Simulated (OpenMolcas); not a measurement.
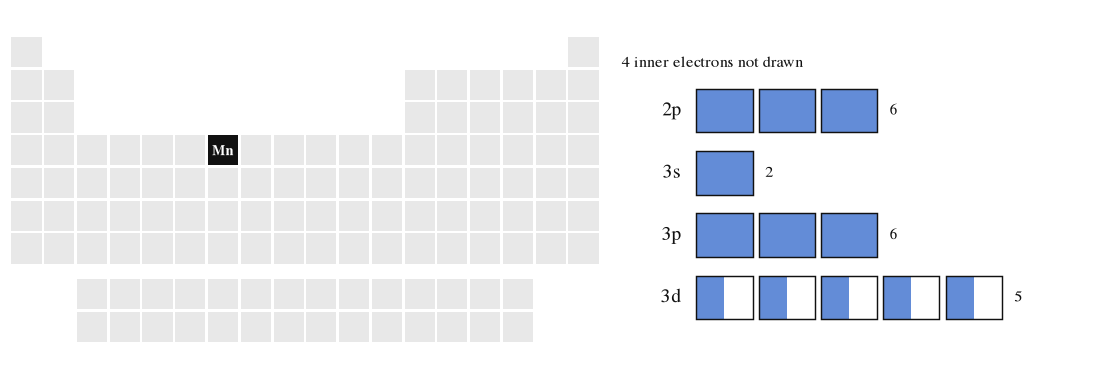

Left, the place of manganese in the periodic table; right, the outer shells of the leading configuration of the lowest level: a box for each of the 2l + 1 orbitals, shaded by the share of the shell that is filled, with the electron count at the right.

**Multiconfigurational calculation for Mn²⁺ (part 1 of 2)**

- system: Mn²⁺, among 3 point charges of −1 e at 2.12 Å, trigonal planar (D3h), whose field is part of the energies.
- method: state-averaged CASSCF, active space 5 electrons in the shell 3d, basis ANO-RCC-VTZP, DKH2 scalar Hamiltonian, spin-orbit coupling by RASSI with atomic mean-field integrals (OpenMolcas)

**Results in brief**

- outcome: converged
- energy of the lowest spin-free term: −1158.10917 hartree
- energy of the lowest spin-orbit level: −1158.10923 hartree
- largest spread among components of a term: 0.0 cm⁻¹
- hardware: 1 CPU thread, shared host
- wall time: 29 s

**Notes**

Without dynamic correlation the splittings between terms come out too large, often by 20 to 50 %. To bear in mind: point charges lack covalency, field too small at true ligand charges; small active space favours high spin, ground spin may be wrong.

**Input**
```
&GATEWAY
Coord
1

Mn 0.0 0.0 0.0
Basis=ANO-RCC-VTZP
Group=NoSym
NoMove
AngMom=0.0 0.0 0.0
AMFI
XField
3 Angstrom 0
2.120000 0.000000 0.000000 -1.000000
-1.060000 1.835974 0.000000 -1.000000
-1.060000 -1.835974 0.000000 -1.000000
&SEWARD
&RASSCF
FileOrb=start.orb
Symmetry=1
Spin=6
nActEl=5 0 0
Inactive=9
Ras2=5
CIRoot=1 1 1
SDav=1
CIMx=300
Iter=120 100
PrWF=0.3
OrbListing=Nothing
MaxOrb=0
>>> COPY $Project.JobIph JOB001
&RASSCF
FileOrb=start.orb
Symmetry=1
Spin=4
nActEl=5 0 0
Inactive=9
Ras2=5
CIRoot=24 24 1
SDav=24
CIMx=300
Iter=120 100
PrWF=0.3
OrbListing=Nothing
MaxOrb=0
>>> COPY $Project.JobIph JOB002
&RASSCF
FileOrb=start.orb
Symmetry=1
Spin=2
nActEl=5 0 0
Inactive=9
Ras2=5
CIRoot=75 75 1
SDav=75
CIMx=300
Iter=120 100
PrWF=0.3
OrbListing=Nothing
MaxOrb=0
>>> COPY $Project.JobIph JOB003
&RASSI
NrOfJobIphs=3 1 24 75
1
1 2 3 4 5 6 7 8 9 10 11 12 13 14 15 16 17 18 19 20 21 22 23 24
1 2 3 4 5 6 7 8 9 10 11 12 13 14 15 16 17 18 19 20 21 22 23 24 25 26 27
28 29 30 31 32 33 34 35 36 37 38 39 40 41 42 43 44 45 46 47 48 49 50 51
52 53 54 55 56 57 58 59 60 61 62 63 64 65 66 67 68 69 70 71 72 73 74 75
IphNames
JOB001
JOB002
JOB003
EJob
SpinOrbit
DIPRint=1.0
SOCoupling=1000.0
Subsets=2
Property=9
'ANGMOM' 1 'ANGMOM' 2 'ANGMOM' 3 'MLTPL  1' 1 'MLTPL  1' 2 'MLTPL  1' 3
'AMFI' 1 'AMFI' 2 'AMFI' 3
SOProperty=3
'ANGMOM' 1 'ANGMOM' 2 'ANGMOM' 3
```

The file start.orb holds starting orbitals from an earlier step. A driver script formed the levels outside the program, from RASSI's spin-orbit matrix and the active-space energies, averaged over the components of each term or state.

Run as:
```bash
OMP_NUM_THREADS=1 MOLCAS_MEM=1689 MOLCAS_PROJECT=a pymolcas a.inp > a.log  # once for each step of the input, in one work folder
```

**The program's output (extracts)**
```
--- SEWARD ---
Basis set label: MN.ANO-RCC...6S5P3D2F1G.

      Electronic valence basis set:
      ------------------
      Associated Effective Charge  25.000000 au
      Associated Actual Charge     25.000000 au
      Nuclear Model: Point charge

      Shell  nPrim  nBasis  Cartesian Spherical Contaminant
         s      21       6        X
         p      15       5        X
         d      10       3                 X
         f       6       2                 X
         g       4       1                 X
                  Relativistic Douglas-Kroll-Hess integrals:
                    - DKH order of Hamiltonian: 2
                    - DKH order of Properties : 0
                  Atomic mean-field integrals
--- RASSCF ---
Wave function specifications:
      -----------------------------

      Number of closed shell electrons          18
      Number of electrons in active shells       5
      Max number of holes in RAS1 space          0
      Max nr of electrons in RAS3 space          0
      Number of inactive orbitals                9
      Number of active orbitals                  5
      Number of secondary orbitals              45
      Spin quantum number                      2.5
      State symmetry                             1
Orbital specifications:
      -----------------------

      Symmetry species                           1
                                                 a
      Frozen orbitals                            0
      Inactive orbitals                          9
      Active orbitals                            5
      RAS1 orbitals                              0
      RAS2 orbitals                              5
      RAS3 orbitals                              0
      Secondary orbitals                        45
      Deleted orbitals                           0
      Number of basis functions                 59
      Number of CSFs                             1
      Number of root(s) required                 1
      Iter CI   SX   CI       RASSCF       Energy    max ROT     max BLB   max BLB  Level Ln srch  Step   QN
          iter iter root      energy       change     param      element    value   shift minimum  type update
 Nr of preliminary CI iterations:   1
      Total energies have been shifted. Add                -1000.00 au
        1   1   13    1  -158.07500314    0.00E+00  -8.67E-02   14  31 1  1.10E-01*  0.20   0.00    SX    NO
        2   1   13    1  -158.10266735   -2.77E-02* -2.65E-02    9  23 1  1.05E-01*  0.33   0.00    SX    NO
        3   1   12    1  -158.10733043   -4.66E-03* -1.46E-02    7  21 1 -4.71E-02*  0.26   0.00    SX    NO
        4   1   12    1  -158.10856526   -1.23E-03* -8.82E-03    9  23 1  2.92E-02*  0.30   0.00    SX    NO
        5   1   12    1  -158.10897918   -4.14E-04* -2.95E-03    7  21 1 -1.60E-02*  0.27   0.64    QN   YES
        6   1    9    1  -158.10916686   -1.88E-04*  1.05E-03   12  17 1 -5.38E-04*  0.28   1.02    QN   YES
        7   1    9    1  -158.10916847   -1.61E-06*  8.01E-04   12  17 1 -2.48E-04*  0.28   1.77    LS   YES
        8   1    8    1  -158.10916884   -3.74E-07* -9.57E-05    9  23 1  2.15E-04*  0.28   1.00    QN   YES
        9   1    7    1  -158.10916889   -4.83E-08* -1.21E-05   12  29 1 -1.62E-05   0.28   1.09    QN   YES
       10   1    5    1  -158.10916889   -9.48E-10   4.48E-06    9  23 1 -4.17E-06   0.28   1.23    QN   YES
      Convergence after 10 iterations
       11   1    5    1  -158.10916889   -7.75E-11   4.48E-06    9  23 1 -7.58E-07   0.28   1.23    QN   YES
      Natural orbitals and occupation numbers for root  1
      sym 1:   1.000000   1.000000   1.000000   1.000000   1.000000
::    RASSCF root number  1 Total energy:  -1158.10916889
--- RASSCF ---
Wave function specifications:
      -----------------------------

      Number of closed shell electrons          18
      Number of electrons in active shells       5
      Max number of holes in RAS1 space          0
      Max nr of electrons in RAS3 space          0
      Number of inactive orbitals                9
      Number of active orbitals                  5
      Number of secondary orbitals              45
      Spin quantum number                      1.5
      State symmetry                             1
Orbital specifications:
      -----------------------

      Symmetry species                           1
                                                 a
      Frozen orbitals                            0
      Inactive orbitals                          9
      Active orbitals                            5
      RAS1 orbitals                              0
      RAS2 orbitals                              5
      RAS3 orbitals                              0
      Secondary orbitals                        45
      Deleted orbitals                           0
      Number of basis functions                 59
      Number of CSFs                            24
      Number of root(s) required                24
      Iter CI   SX   CI       RASSCF       Energy    max ROT     max BLB   max BLB  Level Ln srch  Step   QN
          iter iter root      energy       change     param      element    value   shift minimum  type update
 Nr of preliminary CI iterations:   1
      Total energies have been shifted. Add                -1000.00 au
        1   1   11    0  -157.92245493    0.00E+00  -1.74E-02   10  27 1 -2.23E-02*  0.28   0.00    SX    NO
        2   1   11    0  -157.92381118   -1.36E-03* -3.73E-03    7  23 1 -2.29E-02*  0.25   0.00    SX    NO
        3   1   11    0  -157.92398552   -1.74E-04* -3.45E-03    7  23 1  8.35E-03*  0.26   0.00    SX    NO
        4   1   10    0  -157.92403672   -5.12E-05*  1.79E-03    9  21 1 -6.39E-03*  0.26   0.00    SX    NO
        5   1   10    0  -157.92405414   -1.74E-05* -7.27E-04    7  23 1  3.52E-03*  0.26   0.63    QN   YES
        6   1    7    0  -157.92406404   -9.90E-06*  1.55E-04   12  15 1 -7.73E-05   0.26   1.01    QN   YES
        7   1    7    0  -157.92406407   -3.24E-08*  1.38E-04   12  15 1 -3.72E-05   0.26   1.77    QN   YES
        8   1    5    0  -157.92406408   -8.83E-09  -6.32E-06    7  23 1  5.62E-06   0.26   1.03    QN   YES
      Convergence after  8 iterations
        9   1    5    0  -157.92406408   -8.62E-11  -6.32E-06    7  23 1  2.01E-06   0.26   1.03    QN   YES
      Natural orbitals and occupation numbers for root  1
      sym 1:   0.835260   1.164740   1.000000   1.164740   0.835260
      Natural orbitals and occupation numbers for root  2
      sym 1:   0.835201   1.164799   1.000000   1.164799   0.835201
      Natural orbitals and occupation numbers for root  3
      sym 1:   1.000000   1.000000   1.202380   1.000000   0.797620
::    RASSCF root number  1 Total energy:  -1157.96565995
::    RASSCF root number  2 Total energy:  -1157.96561093
::    RASSCF root number  3 Total energy:  -1157.96519408
::    RASSCF root number  4 Total energy:  -1157.96519408
::    RASSCF root number  5 Total energy:  -1157.96405712
::    RASSCF root number  6 Total energy:  -1157.96405712
::    RASSCF root number  7 Total energy:  -1157.96354859
::    RASSCF root number  8 Total energy:  -1157.96224632
::    RASSCF root number  9 Total energy:  -1157.96224632
::    RASSCF root number 10 Total energy:  -1157.94757914
::    RASSCF root number 11 Total energy:  -1157.94757914
::    RASSCF root number 12 Total energy:  -1157.93992275
::    RASSCF root number 13 Total energy:  -1157.93118144
::    RASSCF root number 14 Total energy:  -1157.93118144
::    RASSCF root number 15 Total energy:  -1157.92753848
::    RASSCF root number 16 Total energy:  -1157.92278036
::    RASSCF root number 17 Total energy:  -1157.92278036
::    RASSCF root number 18 Total energy:  -1157.86487487
::    RASSCF root number 19 Total energy:  -1157.86224876
::    RASSCF root number 20 Total energy:  -1157.86224876
::    RASSCF root number 21 Total energy:  -1157.86087250
::    RASSCF root number 22 Total energy:  -1157.86086096
::    RASSCF root number 23 Total energy:  -1157.85903726
::    RASSCF root number 24 Total energy:  -1157.85903726
--- RASSCF ---
Wave function specifications:
      -----------------------------

      Number of closed shell electrons          18
      Number of electrons in active shells       5
      Max number of holes in RAS1 space          0
      Max nr of electrons in RAS3 space          0
      Number of inactive orbitals                9
      Number of active orbitals                  5
      Number of secondary orbitals              45
      Spin quantum number                      0.5
      State symmetry                             1
Orbital specifications:
      -----------------------

      Symmetry species                           1
                                                 a
      Frozen orbitals                            0
      Inactive orbitals                          9
      Active orbitals                            5
      RAS1 orbitals                              0
      RAS2 orbitals                              5
      RAS3 orbitals                              0
      Secondary orbitals                        45
      Deleted orbitals                           0
      Number of basis functions                 59
      Number of CSFs                            75
      Number of root(s) required                75
      Iter CI   SX   CI       RASSCF       Energy    max ROT     max BLB   max BLB  Level Ln srch  Step   QN
          iter iter root      energy       change     param      element    value   shift minimum  type update
 Nr of preliminary CI iterations:   1
      Total energies have been shifted. Add                -1000.00 au
        1   1   11    0  -157.81397925    0.00E+00   1.02E-02   14  31 1 -1.35E-02*  0.26   0.00    SX    NO
        2   1   11    0  -157.81447826   -4.99E-04*  2.13E-03    7  23 1 -1.41E-02*  0.24   0.00    SX    NO
        3   1   11    0  -157.81454458   -6.63E-05* -2.06E-03    7  23 1  5.57E-03*  0.25   0.00    SX    NO
        4   1   10    0  -157.81456566   -2.11E-05*  1.13E-03    9  21 1 -4.28E-03*  0.24   0.00    SX    NO
        5   1   10    0  -157.81457346   -7.80E-06* -4.57E-04    7  23 1  2.48E-03*  0.25   0.62    QN   YES
        6   1    7    0  -157.81457843   -4.97E-06*  8.69E-05   12  15 1 -4.31E-05   0.24   1.01    QN   YES
        7   1    6    0  -157.81457845   -1.66E-08*  8.41E-05   12  15 1 -2.14E-05   0.24   1.87    QN   YES
        8   1    5    0  -157.81457845   -5.15E-09  -2.50E-06    7  23 1  3.62E-06   0.24   1.02    QN   YES
      Convergence after  8 iterations
        9   1    5    0  -157.81457845   -3.37E-11  -2.50E-06    7  23 1  1.19E-06   0.24   1.02    QN   YES
      Natural orbitals and occupation numbers for root  1
      sym 1:   1.121979   0.904301   1.121979   0.947440   0.904301
      Natural orbitals and occupation numbers for root  2
      sym 1:   1.151591   1.138059   0.919268   0.998436   0.792645
      Natural orbitals and occupation numbers for root  3
      sym 1:   1.138059   0.792723   1.151591   0.919067   0.998560
::    RASSCF root number  1 Total energy:  -1157.90268185
::    RASSCF root number  2 Total energy:  -1157.90267652
::    RASSCF root number  3 Total energy:  -1157.90267652
::    RASSCF root number  4 Total energy:  -1157.90265051
::    RASSCF root number  5 Total energy:  -1157.90256091
::    RASSCF root number  6 Total energy:  -1157.90256091
::    RASSCF root number  7 Total energy:  -1157.90250632
::    RASSCF root number  8 Total energy:  -1157.90234148
::    RASSCF root number  9 Total energy:  -1157.90234148
::    RASSCF root number 10 Total energy:  -1157.90175535
::    RASSCF root number 11 Total energy:  -1157.90175535
::    RASSCF root number 12 Total energy:  -1157.90148053
::    RASSCF root number 13 Total energy:  -1157.90148040
::    RASSCF root number 14 Total energy:  -1157.87815061
::    RASSCF root number 15 Total energy:  -1157.87815061
::    RASSCF root number 16 Total energy:  -1157.87525379
::    RASSCF root number 17 Total energy:  -1157.87525379
::    RASSCF root number 18 Total energy:  -1157.87364566
::    RASSCF root number 19 Total energy:  -1157.87262205
::    RASSCF root number 20 Total energy:  -1157.87255172
::    RASSCF root number 21 Total energy:  -1157.87175730
::    RASSCF root number 22 Total energy:  -1157.86961633
::    RASSCF root number 23 Total energy:  -1157.86961633
::    RASSCF root number 24 Total energy:  -1157.86545016
::    RASSCF root number 25 Total energy:  -1157.86545016
::    RASSCF root number 26 Total energy:  -1157.86283273
::    RASSCF root number 27 Total energy:  -1157.86282035
::    RASSCF root number 28 Total energy:  -1157.86281427
::    RASSCF root number 29 Total energy:  -1157.86281427
::    RASSCF root number 30 Total energy:  -1157.86230271
```

(Continued in part 2.)
